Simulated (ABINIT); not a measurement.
# The band structure of ZrO₂

ZrO₂ in the cubic space group Fm3̄m; a = 5.070 Å. The bands below were taken from a PBE calculation by ABINIT (a plane-wave cutoff of 980 eV). Dots are the computed points. Zero is the top of the valence band.

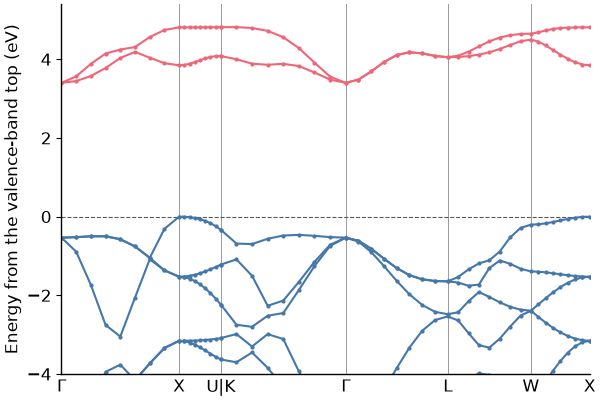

On the lines shown, the highest filled state is at X, the lowest empty one at Γ. That makes an indirect gap of 3.40 eV. Vertical transitions start at 3.85 eV, at X. PBE as a rule gives too small a gap, so the measured one is probably larger.

| point | highest filled (eV) | lowest empty (eV) | difference (eV) |
| --- | --- | --- | --- |
| Γ | −0.53 | 3.40 | 3.93 |
| X | 0.00 | 3.85 | 3.85 |
| U | −0.34 | 4.08 | 4.42 |
| K | −0.34 | 4.08 | 4.42 |
| L | −1.65 | 4.05 | 5.70 |
| W | −0.20 | 4.50 | 4.70 |

Measured cost of this study's runs, whether or not they are used above (ABINIT, PBE, ZrO2, 3 atoms, cutoff 36 Ha), all on 8 MPI ranks of Intel Xeon Platinum 8259CL at 2.50GHz (Skylake/Cascade Lake), shared host:

| run | k-mesh | wall time |
| --- | --- | --- |
| SCF | 8×8×8 | 15 s |
| bands | – | 10 s |

Each time is that of one step. Some steps read the files of earlier runs, which need not all be listed here.
